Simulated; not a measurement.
## Geometry relaxation of Ir (part 1 of 2)

Ir (8 atoms in the cell), computed with DFT PBEsol, scalar-relativistic, plane waves, PAW, no spin polarisation.

The structure derives from a Materials Project entry. It belongs to a series of runs on one base structure; here: 0 of 8 Ir sites taken by Co, cell and atoms relaxed. Figures and captions count atoms from 1; the log counts them from 0 in places.

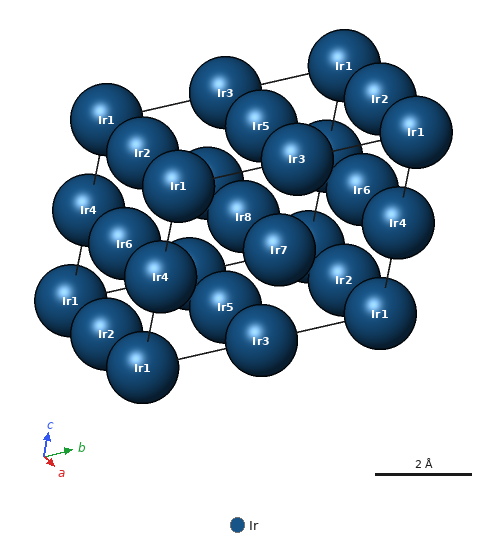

Figure 1. The structure as given in the input (spheres-only view of the cell of the calculation, seen slightly off an axis; atoms are numbered from 1 in the order of the input). An atom can appear more than once, as a periodic image.

**Results in brief**

```csv
quantity,value
outcome,converged
space group (tolerance 0.01 Å),Fm-3m (225)
electrons treated,136
free energy,−94392.2208 eV
Fermi energy,25.859 eV
gap on the k-point mesh,none (metallic)
pressure,0.00 GPa
final volume,112.47 Å³
largest force (length of the vector) at the end,under 0.001 eV/Å
final cell,"a = 5.418 Å, b = 5.418 Å, c = 5.418 Å, α = 60.00°, β = 60.00°, γ = 60.00°"
hardware,"1 thread of Intel Xeon @ 2.50GHz (Skylake/Cascade Lake), 189 GiB of memory available, shared host"
wall time,100 s
peak memory,0.53 GiB
```

Spin–orbit coupling is left out, which matters for Ir.

**The input**
```yaml
crystal:
  lattice:
    - [-3.8301427196, 3.8301427196, 0.0]
    - [-3.8301427196, 0.0, 3.8301427196]
    - [0.0, 3.8301427196, 3.8301427196]
  atoms:
    - { symbol: Ir, position: [0.0, 0.0, 0.0] }
    - { symbol: Ir, position: [0.5, 0.0, 0.0] }
    - { symbol: Ir, position: [0.0, 0.5, 0.0] }
    - { symbol: Ir, position: [0.0, 0.0, 0.5] }
    - { symbol: Ir, position: [0.5, 0.5, 0.0] }
    - { symbol: Ir, position: [0.5, 0.0, 0.5] }
    - { symbol: Ir, position: [0.0, 0.5, 0.5] }
    - { symbol: Ir, position: [0.5, 0.5, 0.5] }
basis:
  ecutwfc: 420
kpoints:
  mp_grid: { grid: [8, 8, 8] }
hamiltonian:
  xc: pbesol
scf:
  occupations: { method: gaussian, width: 0.1 }
output:
  forces: true
  stress: true
  eigenvalues: true
relax:
  adjacent_minimum: "off"
  f_tol: 0.015
  max_steps: 60
  cell: { stress_tol: 0.15 }
```

Launched with:
```bash
dft run input.yaml --threads 1 --pin off --max-ram 2560MiB --backend cpu --events-out ev --progress --plain --runs-dir out
```

**What the program printed**
```
Engine: dft, x86_64-unknown-linux-gnu
Pseudopotentials: kind: paw
Pseudopotential: Ir, paw, valence charge 17, recommended cutoff 420 eV (normal), Ir.paw
Functional definition: PBEsol
  exchange = pbesol_x
  correlation = pbesol_c
Crystal: 8 atoms, lattice volume = 112.376 Å³
Basis set: ecut = 420 eV, 2133 PW (Γ), exchange–correlation on 80×80×80 points (8 copies of the dense FFT grid, shifted against one another)
Bands: 82, of which v1, the nominal top of the filled ones, is band 68 counted from 1 (67 counted from 0)
Symmetry: 384 space group operations
Space group: Fm-3m (ITA 225), of the structure as read, at distance tolerance 4.8e-5 Å
k-points: 29 of 512
Non-local potential: Ir, projectors of the file, l = 0: 3, l = 1: 2, l = 2: 2, l = 3: 1
PAW form: soft (Blöchl's): semilocal exchange-correlation on the pseudo side does not see the compensation charge
PAW frozen core: Ir, regenerated for the run's functional, and the local potential with it (the file was generated under x = pbe(κ = 0.804, μ = 0.2195149727645171), c = pbe(β = 0.06672455060314922))
PAW one-centre angular grid: Ir, 590 points (default); XC on 64 Gauss nodes
Initial density: superposition of atomic densities (neutral atoms: chi_scale 0, normalization atom), corrected by the library's trained network
Initial wavefunctions: pseudopotential atomic-orbital guess
Functional: x = pbesol(κ = 0.804, μ = 0.12345679012345678), c = pbesol(β = 0.046)
SCF iter   1: F=—  HF=-94392.215771 eV  |F-HF|=—  |Δ(HF+E_count)|=         —  Δρ=5.25e-3  dr2=1.18e-2  ethr=1.77e-3  ⟨swp⟩=5.0  Hψ=7509  notcnv=0  defer=28
preconditioner: auto → Kerker (q_TF=auto, 2.816 Å⁻¹)  [metal: Δε(μ)=0.010 eV  Ē_g=7.266 eV  σ=0.100 eV  W_gap=0.06  n_scr=50 (ndim 8)  ℏωp=29.7 eV  f_vac=0.000  D(μ)=10.30/eV (n_scr^D=136)]
SCF iter   2: F=—  HF=-94392.220094 eV  |F-HF|=—  |Δ(HF+E_count)|=   4.32e-3  Δρ=2.86e-3  dr2=3.20e-3  ethr=8.65e-6  ⟨swp⟩=2.1  Hψ=3585  notcnv=0  defer=33
SCF iter   3: F=—  HF=-94392.220752 eV  |F-HF|=—  |Δ(HF+E_count)|=   6.58e-4  Δρ=2.23e-4  dr2=1.97e-5  ethr=2.35e-6  ⟨swp⟩=2.0  Hψ=3226  notcnv=0  defer=33
SCF iter   4: F=—  HF=-94392.220698 eV  |F-HF|=—  |Δ(HF+E_count)|=   5.40e-5  Δρ=5.13e-5  dr2=1.12e-6  ethr=1.45e-8  ⟨swp⟩=2.1  Hψ=3968  notcnv=0  defer=33
iter 5 did not close the SCF: its close was put off for the readings that it lacked (scf_convergence_deferred on its scf_iter line)
SCF iter   5: F=-94392.220698 eV  HF=-94392.220698 eV  |F-HF|=2.76e-10  |Δ(HF+E_count)|=   3.20e-7  Δρ=7.06e-6  dr2=3.37e-8  ethr=8.23e-10  ⟨swp⟩=2.0  Hψ=3054  notcnv=0  defer=33
SCF iter   6: F=-94392.220698 eV  HF=-94392.220698 eV  |F-HF|=1.08e-9  |Δ(HF+E_count)|=   2.81e-9  Δρ=2.37e-6  dr2=3.62e-9  ethr=2.48e-11  ⟨swp⟩=5.9  Hψ=7673  notcnv=0
SCF 1 converged in 6 iterations: F = -94392.220698 eV  dr2 = 3.62e-9
  greatest PAW one-centre occupation: 1.000 electrons in one spin orbital (limit 2), on the Ir atom at site 7 (counted from 0), in its partial waves of l = 0
relax step   1: F+E_penalty+E_count = -94392.22069847 eV  Δ(F+E_penalty+E_count) = +0.000e0 eV  max|allowed force component| = 5.142e-29 eV/Å  Δτ_max = 0.0000 Å  P = +0.322 GPa  Ω = 112.376 Å³  (6 SCF iters, dr2 threshold 1.00e-7 eV, accepted)
Crystal: 8 atoms, lattice volume = 112.660 Å³
Basis set: ecut = 420 eV, 2229 PW (Γ), exchange–correlation on 80×80×80 points (8 copies of the dense FFT grid, shifted against one another)
Initial density: handed on by an earlier stage of this run
Initial wavefunctions: those handed on with the density
iter 1 solved again at ethr=5.08e-9 eV; its pass at ethr=3.10e-3 eV (dr2=6.90e-6 eV) is discarded
SCF iter   1: F=—  HF=-94392.220289 eV  |F-HF|=—  |Δ(HF+E_count)|=         —  Δρ=1.12e-4  dr2=7.52e-6  ethr=5.08e-9  ⟨swp⟩=3.2  Hψ=10717  notcnv=0
preconditioner: auto → Kerker (q_TF=auto, 2.815 Å⁻¹)  [metal: Δε(μ)=0.007 eV  Ē_g=7.236 eV  σ=0.100 eV  W_gap=0.04  n_scr=50 (ndim 8)  ℏωp=29.7 eV  f_vac=0.000  D(μ)=10.24/eV (n_scr^D=136)]
SCF iter   2: F=—  HF=-94392.220288 eV  |F-HF|=—  |Δ(HF+E_count)|=   9.07e-7  Δρ=6.38e-5  dr2=2.23e-6  ethr=5.08e-9  ⟨swp⟩=1.7  Hψ=3083  notcnv=0
iter 3 did not close the SCF: its close was put off for the readings that it lacked (scf_convergence_deferred on its scf_iter line)
SCF iter   3: F=-94392.220289 eV  HF=-94392.220289 eV  |F-HF|=5.82e-11  |Δ(HF+E_count)|=   2.03e-7  Δρ=5.59e-6  dr2=1.44e-8  ethr=1.64e-9  ⟨swp⟩=2.0  Hψ=3373  notcnv=0
iter 4 did not close the SCF: its close was put off for the readings that it lacked (scf_convergence_deferred on its scf_iter line)
SCF iter   4: F=-94392.220289 eV  HF=-94392.220289 eV  |F-HF|=1.31e-10  |Δ(HF+E_count)|=   1.14e-9  Δρ=8.82e-7  dr2=6.04e-10  ethr=1.06e-11  ⟨swp⟩=2.3  Hψ=4229  notcnv=0
iter 5 did not close the SCF: its close was put off for the readings that it lacked (scf_convergence_deferred on its scf_iter line)
SCF iter   5: F=-94392.220289 eV  HF=-94392.220289 eV  |F-HF|=0.00e0  |Δ(HF+E_count)|=  5.82e-11  Δρ=1.48e-7  dr2=2.24e-11  ethr=1.00e-12  ⟨swp⟩=1.1  Hψ=2380  notcnv=0
SCF iter   6: F=-94392.220289 eV  HF=-94392.220289 eV  |F-HF|=1.46e-11  |Δ(HF+E_count)|=  2.91e-11  Δρ=3.92e-8  dr2=1.46e-12  ethr=1.00e-12  ⟨swp⟩=1.0  Hψ=4872  notcnv=0
SCF 2 converged in 6 iterations: F = -94392.220289 eV  dr2 = 1.46e-12
relax step   2: F+E_penalty+E_count = -94392.22028854 eV  Δ(F+E_penalty+E_count) = +4.099e-4 eV  max|allowed force component| = 2.983e-28 eV/Å  Δτ_max = 0.0000 Å  P = -0.645 GPa  Ω = 112.660 Å³  energy of the carried Pulay correction = -1.220e-4 eV  (6 SCF iters, dr2 threshold 2.60e-7 eV, rejected (line search))
Crystal: 8 atoms, lattice volume = 112.471 Å³
iter 1 solved again at ethr=2.37e-9 eV; its pass at ethr=3.10e-3 eV (dr2=3.22e-6 eV) is discarded
SCF iter   1: F=—  HF=-94392.220753 eV  |F-HF|=—  |Δ(HF+E_count)|=         —  Δρ=7.39e-5  dr2=3.29e-6  ethr=2.37e-9  ⟨swp⟩=3.3  Hψ=10741  notcnv=0
preconditioner: auto → Kerker (q_TF=auto, 2.816 Å⁻¹)  [metal: Δε(μ)=0.007 eV  Ē_g=7.252 eV  σ=0.100 eV  W_gap=0.04  n_scr=50 (ndim 8)  ℏωp=29.7 eV  f_vac=0.000  D(μ)=10.22/eV (n_scr^D=136)]
SCF iter   2: F=—  HF=-94392.220752 eV  |F-HF|=—  |Δ(HF+E_count)|=   9.23e-7  Δρ=4.21e-5  dr2=9.64e-7  ethr=2.37e-9  ⟨swp⟩=1.4  Hψ=2830  notcnv=0
SCF iter   3: F=—  HF=-94392.220752 eV  |F-HF|=—  |Δ(HF+E_count)|=   9.46e-8  Δρ=3.68e-6  dr2=5.86e-9  ethr=7.09e-10  ⟨swp⟩=2.0  Hψ=3360  notcnv=0
iter 4 did not close the SCF: its close was put off for the readings that it lacked (scf_convergence_deferred on its scf_iter line)
SCF iter   4: F=-94392.220752 eV  HF=-94392.220752 eV  |F-HF|=0.00e0  |Δ(HF+E_count)|=  4.80e-10  Δρ=5.81e-7  dr2=2.26e-10  ethr=4.31e-12  ⟨swp⟩=2.5  Hψ=4177  notcnv=0
iter 5 did not close the SCF: its close was put off for the readings that it lacked (scf_convergence_deferred on its scf_iter line)
SCF iter   5: F=-94392.220752 eV  HF=-94392.220752 eV  |F-HF|=7.28e-11  |Δ(HF+E_count)|=  1.46e-11  Δρ=9.41e-8  dr2=8.45e-12  ethr=1.00e-12  ⟨swp⟩=1.0  Hψ=2378  notcnv=0
SCF iter   6: F=-94392.220752 eV  HF=-94392.220752 eV  |F-HF|=4.37e-11  |Δ(HF+E_count)|=  8.73e-11  Δρ=2.65e-8  dr2=7.32e-13  ethr=1.00e-12  ⟨swp⟩=1.1  Hψ=4879  notcnv=0
SCF 3 converged in 6 iterations: F = -94392.220752 eV  dr2 = 7.32e-13
relax step   3: F+E_penalty+E_count = -94392.22075221 eV  Δ(F+E_penalty+E_count) = -5.374e-5 eV  max|allowed force component| = 2.792e-28 eV/Å  Δτ_max = 0.0000 Å  P = -0.001 GPa  Ω = 112.471 Å³  energy of the carried Pulay correction = -4.058e-5 eV  (6 SCF iters, accepted)
Initial wavefunctions: pseudopotential atomic-orbital guess (no wavefunctions were taken with the density)
iter 1 solved again at ethr=2.53e-8 eV; its pass at ethr=3.10e-3 eV (dr2=3.44e-5 eV) is discarded
SCF iter   1: F=—  HF=-94392.220814 eV  |F-HF|=—  |Δ(HF+E_count)|=         —  Δρ=3.39e-6  dr2=2.30e-9  ethr=2.53e-8  ⟨swp⟩=4.2  Hψ=14510  notcnv=0
eigensolver tolerance schedule: the retry pair's looser diagonalisation over-reported the residual by 14978.41 of it (diagonalisation noise at 0.14 of the residual, at the tolerance the schedule requests for it); recorded, not acted on — ethr = c·dr2/N_el stays at c = 1.0e-1
SCF iter   2: F=—  HF=-94392.220809 eV  |F-HF|=—  |Δ(HF+E_count)|=   5.35e-6  Δρ=1.77e-6  dr2=5.52e-10  ethr=1.69e-12  ⟨swp⟩=2.7  Hψ=4884  notcnv=0
iter 3 did not close the SCF: its close was put off for the readings that it lacked (scf_convergence_deferred on its scf_iter line)
SCF iter   3: F=-94392.220809 eV  HF=-94392.220809 eV  |F-HF|=5.82e-11  |Δ(HF+E_count)|=  1.46e-11  Δρ=1.79e-7  dr2=5.60e-12  ethr=1.00e-12  ⟨swp⟩=1.0  Hψ=2378  notcnv=0
iter 4 did not close the SCF: its close was put off for the readings that it lacked (scf_convergence_deferred on its scf_iter line)
SCF iter   4: F=-94392.220809 eV  HF=-94392.220809 eV  |F-HF|=5.82e-11  |Δ(HF+E_count)|=  4.37e-11  Δρ=2.17e-8  dr2=2.06e-13  ethr=1.00e-12  ⟨swp⟩=1.0  Hψ=2378  notcnv=0
iter 5 did not close the SCF: its close was put off for the readings that it lacked (scf_convergence_deferred on its scf_iter line)
SCF iter   5: F=-94392.220809 eV  HF=-94392.220809 eV  |F-HF|=2.91e-11  |Δ(HF+E_count)|=    0.00e0  Δρ=3.99e-9  dr2=1.04e-14  ethr=1.00e-12  ⟨swp⟩=1.0  Hψ=2378  notcnv=0
iter 6 did not close the SCF: its close was put off for the readings that it lacked (scf_convergence_deferred on its scf_iter line)
SCF iter   6: F=-94392.220809 eV  HF=-94392.220809 eV  |F-HF|=1.46e-11  |Δ(HF+E_count)|=    0.00e0  Δρ=5.58e-10  dr2=1.42e-16  ethr=1.00e-12  ⟨swp⟩=1.0  Hψ=2378  notcnv=0
SCF iter   7: F=-94392.220809 eV  HF=-94392.220809 eV  |F-HF|=7.28e-11  |Δ(HF+E_count)|=    0.00e0  Δρ=1.95e-10  dr2=3.51e-17  ethr=1.00e-12  ⟨swp⟩=1.0  Hψ=4872  notcnv=0
SCF 4 converged in 7 iterations: F = -94392.220809 eV  dr2 = 3.51e-17
relax step   4: F+E_penalty+E_count = -94392.22080859 eV  Δ(F+E_penalty+E_count) = -5.638e-5 eV  max|allowed force component| = 4.330e-28 eV/Å  Δτ_max = 0.0000 Å  P = -0.002 GPa  Ω = 112.471 Å³  stress off target by 2.30e-3 GPa  SCF on the basis re-selected at this cell (its energy is not comparable with the rows above)  (7 SCF iters)
```

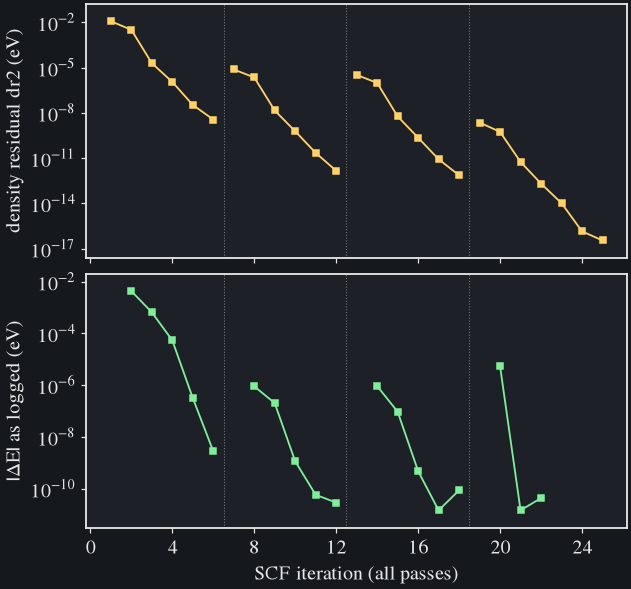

Figure 2. Convergence of the self-consistent field: density residual dr2 and size of the energy change against the SCF iteration. The dotted lines part the SCF passes of the relaxation: geometry steps, rejected trials and re-solves on a re-selected basis. The passes take 6, 6, 6 and 7 iterations.

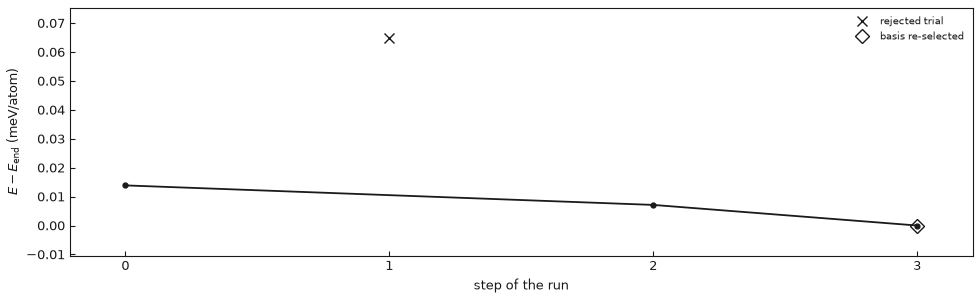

Figure 3. Progress of the relaxation, step by step (the first geometry is step 0 here and step 1 in the log). Over 2 geometry steps the energy falls by next to nothing (0.0 meV per atom). All forces vanish by symmetry, so only the cell relaxes. The pressure goes from 0.32 to 0.00 GPa. The line search rejected the trial step at point 1 (counted from 0) and went back. The atoms keep their places relative to the cell (all moves are under 0.005 Å). The volume changes by +0.1 %, with a = b = c 5.417 → 5.418 Å (0.0 %). The space group stays Fm-3m (No. 225). A last SCF at the same geometry on a re-selected plane-wave basis shifts the energy by next to nothing (0.0 meV per atom).

```
basis re-selected at this cell: Δ(F+E_penalty+E_count) = -5.638e-5 eV, ΔP = -0.001 GPa vs the last step (what re-selecting the basis moved, of the pressure what is left beyond the Pulay correction that the steps carried, after the strain that the cell walked since its last selection, with what the two solves' SCF thresholds leave and, on support functions, any second-order correction that the steps lacked; it is no measure of the basis error at this ecutwfc). This SCF's stress stands 2.30e-3 GPa from its target on what of the cell is left free (relax.cell.stress_tol is 1.50e-1 GPa) and its largest allowed force component is 4.33e-28 eV/Å (relax.f_tol is 1.50e-2 eV/Å): within both
SCF converged after 7 iterations
Free energy (F): -94392.220809 eV
Harris-Foulkes:  -94392.220809 eV  (|F-HF|=7.28e-11)
Internal energy: -94392.169716 eV  (E = F + TS)
E sigma→0 (E₀):  -94392.195263 eV
Entropy (-TS):   -0.051092 eV (-6.387 meV/atom)
Fermi energy:    25.858990 eV
```
